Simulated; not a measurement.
# C4H5F3: a spread of methods and bases, part 2 of 2

Gaussian basis; the settings change from run to run. Earlier steps stand in the parts before.

## 8. r2SCAN0/6-31++G**

This run has atoms shaken by 0.15 Å.

The input, in.yaml:

```yaml
crystal:
  periodic: [false, false, false]
  atoms:
    - {symbol: F, position_ang: [-1.896487, -0.075614, -0.823467]}
    - {symbol: C, position_ang: [-0.820079, 0.561570, -0.171697]}
    - {symbol: C, position_ang: [-0.371754, -0.394620, 0.938999]}
    - {symbol: C, position_ang: [0.543019, -0.934939, -0.075998]}
    - {symbol: F, position_ang: [1.981190, -0.968744, 0.699597]}
    - {symbol: C, position_ang: [0.341639, 0.306768, -0.915712]}
    - {symbol: F, position_ang: [1.170484, 1.689971, -0.832640]}
    - {symbol: H, position_ang: [-1.243775, 1.439229, -0.088955]}
    - {symbol: H, position_ang: [0.286525, 0.561624, 1.563916]}
    - {symbol: H, position_ang: [-1.145179, -1.049239, 1.450316]}
    - {symbol: H, position_ang: [0.517023, -1.735507, -0.430457]}
    - {symbol: H, position_ang: [0.602376, 0.468670, -2.001363]}
basis:
  gaussian: {orbitals: "6-31++G**"}
hamiltonian: {xc: {name: r2SCAN0}}
output: {forces: true}
```

Run with:

```console
$ dft run in.yaml --threads 4 --pin off --events-out ev --progress --plain --max-ram 11315MiB
```

Output:

```text
Functional definition: r2SCAN0
  name "r2SCAN0"
  cite "Bursch, Neugebauer, Ehlert & Grimme, J. Chem. Phys. 156, 134105 (2022) doi:10.1063/5.0086040"
  cite "Furness, Kaplan, Ning, Perdew & Sun, J. Phys. Chem. Lett. 11, 8208 (2020) doi:10.1021/acs.jpclett.0c02405"
  cite "Furness, Kaplan, Ning, Perdew & Sun, J. Phys. Chem. Lett. 11, 9248 (2020) doi:10.1021/acs.jpclett.0c03077"
  parent r2scan
  parameter a = 0.25
  parameter k0 = 0.174
  parameter k1 = 0.065
  parameter a1 = 4.9479
  exchange = (1 - a)*r2scan_x(k0 = k0, k1 = k1, a1 = a1) + a*exact_x
  correlation = r2scan_c
1412 factors; integrals over basis functions are off by at most 9.8e-4 eV
mean field evaluation 1: about -12361.4082 eV, gradient 4.9e1 eV
mean field evaluation 2: about -12361.7015 eV, gradient 4.8e1 eV
mean field evaluation 4: about -12366.7565 eV, gradient 4.4e0 eV
mean field evaluation 8: about -12367.0895 eV, gradient 3.8e-1 eV
mean field evaluation 16: about -12367.0897 eV, gradient 2.5e-4 eV
mean field -12367.08969266 eV, -454.4821634907 hartree, gradient 8.9e-5 eV, S^2 0.000000; 0 other end points of the search recorded, 0 dependent functions left out
the calculation of the forces begins
reference -12367.08971673 eV, -454.4821643753 hartree; 28, 28 occupied and 135, 135 virtual orbitals, 1412 factors
Total energy: -12367.08971673 eV, -454.4821643753 hartree
Atom 0 at    -1.896487    -0.075614    -0.823467 Å, force    -0.492094    -0.891529    -0.882289 eV/Å
Atom 1 at    -0.820079     0.561570    -0.171697 Å, force    -3.762049    -4.371708     0.383029 eV/Å
Atom 2 at    -0.371754    -0.394620     0.938999 Å, force    -0.070844     3.562396     1.840705 eV/Å
Atom 3 at     0.543019    -0.934939    -0.075998 Å, force     6.280680    13.153928     8.636864 eV/Å
Atom 4 at     1.981190    -0.968744     0.699597 Å, force    -2.779111    -0.216216    -2.251540 eV/Å
Atom 5 at     0.341639     0.306768    -0.915712 Å, force     5.543179     3.187787    -4.361696 eV/Å
Atom 6 at     1.170484     1.689971    -0.832640 Å, force    -0.612560    -2.522266     1.641590 eV/Å
Atom 7 at    -1.243775     1.439229    -0.088955 Å, force    -1.070561     5.205171     1.336368 eV/Å
Atom 8 at     0.286525     0.561624     1.563916 Å, force    -1.734819    -3.769797    -1.064169 eV/Å
Atom 9 at    -1.145179    -1.049239     1.450316 Å, force     1.252719     1.259350    -0.230991 eV/Å
Atom 10 at     0.517023    -1.735507    -0.430457 Å, force    -0.772065   -12.881608    -5.900588 eV/Å
Atom 11 at     0.602376     0.468670    -2.001363 Å, force    -1.782474    -1.715507     0.852717 eV/Å
Dipole moment:    -0.544382    -0.207155    -0.014230 e Å
```

Wall time 6 s (4 threads of Arm Neoverse V1, shared host); peak memory 0.45 GiB.

Largest force 16.943 eV/Å, dipole 2.80 D.

## 9. B3LYP5/6-31++G**

This run has unrestricted orbitals, relativity set to scalar.

The input, in.yaml:

```yaml
crystal:
  periodic: [false, false, false]
  atoms:
    - {symbol: F, position_ang: [-1.860383, -0.149488, -0.894819]}
    - {symbol: C, position_ang: [-0.904815, 0.543722, -0.184859]}
    - {symbol: C, position_ang: [-0.365105, -0.271570, 0.998937]}
    - {symbol: C, position_ang: [0.749578, -0.764878, 0.073168]}
    - {symbol: F, position_ang: [2.006104, -0.861323, 0.589141]}
    - {symbol: C, position_ang: [0.470772, 0.425611, -0.863760]}
    - {symbol: F, position_ang: [1.244515, 1.508088, -0.534458]}
    - {symbol: H, position_ang: [-1.263271, 1.557197, -0.000451]}
    - {symbol: H, position_ang: [0.039193, 0.394487, 1.762888]}
    - {symbol: H, position_ang: [-1.034379, -1.002292, 1.450003]}
    - {symbol: H, position_ang: [0.496166, -1.708412, -0.417644]}
    - {symbol: H, position_ang: [0.498626, 0.273860, -1.944146]}
basis:
  gaussian: {orbitals: "6-31++G**"}
magnetization: {spin_polarized: true, initial_magnetization: 0}
hamiltonian: {xc: {name: B3LYP5}, pseudopotentials: {relativity: scalar}}
```

The command is unchanged.

Output:

```text
Functional definition: B3LYP5
  name "B3LYP5"
  cite "Stephens, Devlin, Chabalowski & Frisch, J. Phys. Chem. 98, 11623 (1994) doi:10.1021/j100096a001"
  cite "Becke, Phys. Rev. A 38, 3098 (1988) doi:10.1103/PhysRevA.38.3098"
  cite "Lee, Yang & Parr, Phys. Rev. B 37, 785 (1988) doi:10.1103/PhysRevB.37.785"
  cite "Vosko, Wilk & Nusair, Can. J. Phys. 58, 1200 (1980) doi:10.1139/p80-159"
  parameter a0 = 0.2
  parameter ax = 0.72
  parameter ac = 0.81
  exchange = (1 - a0 - ax)*slater_x + ax*b88_x + a0*exact_x
  correlation = (1 - ac)*vwn5_c + ac*lyp_c
1536 factors; their error is unknown
mean field evaluation 1: about -12374.4420 eV, gradient 4.1e1 eV
mean field evaluation 2: about -12371.8086 eV, gradient 4.7e1 eV
mean field evaluation 4: about -12382.1481 eV, gradient 3.1e0 eV
mean field evaluation 8: about -12382.1762 eV, gradient 2.9e-2 eV
mean field evaluation 16: about -12382.1318 eV, gradient 2.1e-4 eV
mean field -12382.13182299 eV, -455.0349515845 hartree, gradient 3.3e-5 eV, S^2 0.000000; 0 other end points of the search recorded, 0 dependent functions left out
reference -12382.13216399 eV, -455.0349641161 hartree; 28, 28 occupied and 135, 135 virtual orbitals, 1536 factors
Total energy: -12382.13216399 eV, -455.0349641161 hartree
Relativity: scalar
```

Run time: 6.5 s. Hardware: 4 threads of Arm Neoverse V1, shared host; peak memory 0.59 GiB.

⟨S²⟩ 0.000.

## 10. CAM-B3LYP/STO-3G

Set apart from the defaults: D4 dispersion.

in.yaml, as its differences from that of step 9:

```diff
@@ -16,4 +16,3 @@
 basis:
-  gaussian: {orbitals: "6-31++G**"}
-magnetization: {spin_polarized: true, initial_magnetization: 0}
-hamiltonian: {xc: {name: B3LYP5}, pseudopotentials: {relativity: scalar}}
+  gaussian: {orbitals: STO-3G}
+hamiltonian: {xc: {name: CAM-B3LYP}, dispersion: d4}
```

The command is unchanged.

Output:

```text
Functional definition: CAM-B3LYP
  name "CAM-B3LYP"
  cite "Yanai, Tew & Handy, Chem. Phys. Lett. 393, 51 (2004) doi:10.1016/j.cplett.2004.06.011"
  cite "Iikura, Tsuneda, Yanai & Hirao, J. Chem. Phys. 115, 3540 (2001) doi:10.1063/1.1383587"
  cite "Becke, Phys. Rev. A 38, 3098 (1988) doi:10.1103/PhysRevA.38.3098"
  cite "Lee, Yang & Parr, Phys. Rev. B 37, 785 (1988) doi:10.1103/PhysRevB.37.785"
  cite "Vosko, Wilk & Nusair, Can. J. Phys. 58, 1200 (1980) doi:10.1139/p80-159"
  parameter alpha = 0.19
  parameter beta = 0.46
  parameter omega = 0.33/bohr
  parameter ac = 0.81
  # Exact exchange under (alpha + beta erf(omega r))/r, Becke's under what is left of 1/r.
  exchange = (1 - alpha - beta)*b88_x + beta*b88_x_sr(omega) + alpha*exact_x + beta*exact_x_lr(omega)
  correlation = (1 - ac)*vwn5_c + ac*lyp_c
584 factors; integrals over basis functions are off by at most 3.1e-5 eV
199 factors; integrals over basis functions are off by at most 1.6e-6 eV
mean field evaluation 1: about -12200.8269 eV, gradient 2.9e1 eV
mean field evaluation 2: about -12201.8380 eV, gradient 2.6e1 eV
mean field evaluation 4: about -12203.5913 eV, gradient 3.0e-1 eV
mean field evaluation 8: about -12203.5481 eV, gradient 3.0e-3 eV
mean field -12203.54814752 eV, -448.4721225593 hartree, gradient 4.2e-5 eV, S^2 0.000000; 0 other end points of the search recorded, 0 dependent functions left out
reference -12203.54823093 eV, -448.4721256247 hartree; 28, 28 occupied and 12, 12 virtual orbitals, 584 factors
Total energy: -12203.73851143 eV, -448.4791183040 hartree
```

Run time: 0.65 s. Hardware: 4 threads of Arm Neoverse V1, shared host.

## 11. The runs in one table

| level | charge | multiplicity | geometry | functions | energy (eV) | time |
| --- | --- | --- | --- | --- | --- | --- |
| PBE0/def2-TZVP | 0 | 1 | shaken | 247 | -12371.118 | 5.5 s |
| r2SCAN/cc-pVTZ | 0 | 1 | relaxed | 280 | -12377.838 | 41 s |
| B3LYP/6-31G* | 0 | 1 | shaken | 115 | -12372.738 | 1.2 s |
| wB97/def2-TZVPD | 0 | 1 | shaken | 313 | -12390.732 | 17 s |
| PBE-QIDH/aug-cc-pVTZ | 0 | 1 | scaled | 437 | -12377.447 | 39 s |
| r2SCANh/6-31G | 0 | 1 | relaxed | 73 | -12369.230 | 2 s |
| r2SCAN0/6-31++G** | 0 | 1 | shaken | 163 | -12367.090 | 6 s |
| B3LYP5/6-31++G** | 0 | 1 | relaxed | 163 | -12382.132 | 6.5 s |
| CAM-B3LYP/STO-3G | 0 | 1 | relaxed | 40 | -12203.739 | 0.65 s |

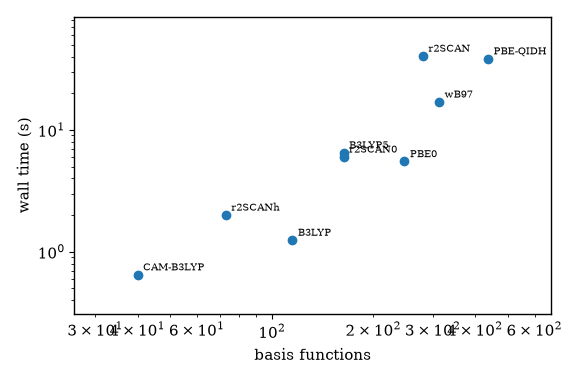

Wall time against the number of basis functions (shared host).

## 12. What came out

This closing draws on all 2 parts.

| quantity | value |
| --- | --- |
| runs | 9 |
| quickest | CAM-B3LYP/STO-3G, 0.65 s |
| slowest | r2SCAN/cc-pVTZ, 41 s |
| spread of total energies, same state and geometry | 178.4 eV |
| dipole, same state and geometry | 1.24 to 1.47 D |

r2SCAN/cc-pVTZ took 62 times as long as CAM-B3LYP/STO-3G. The jobs differ in tasks and options as well as level. Total energies at one charge and spin differ by 178 eV between levels, so only differences within one level mean anything. At the PBE0-D4/def2-TZVP geometry and in the same state, the sound runs without point charges leave forces up to 1.93 eV/Å (r2SCANh/6-31G), against 34.1 eV/Å where the atoms were moved.
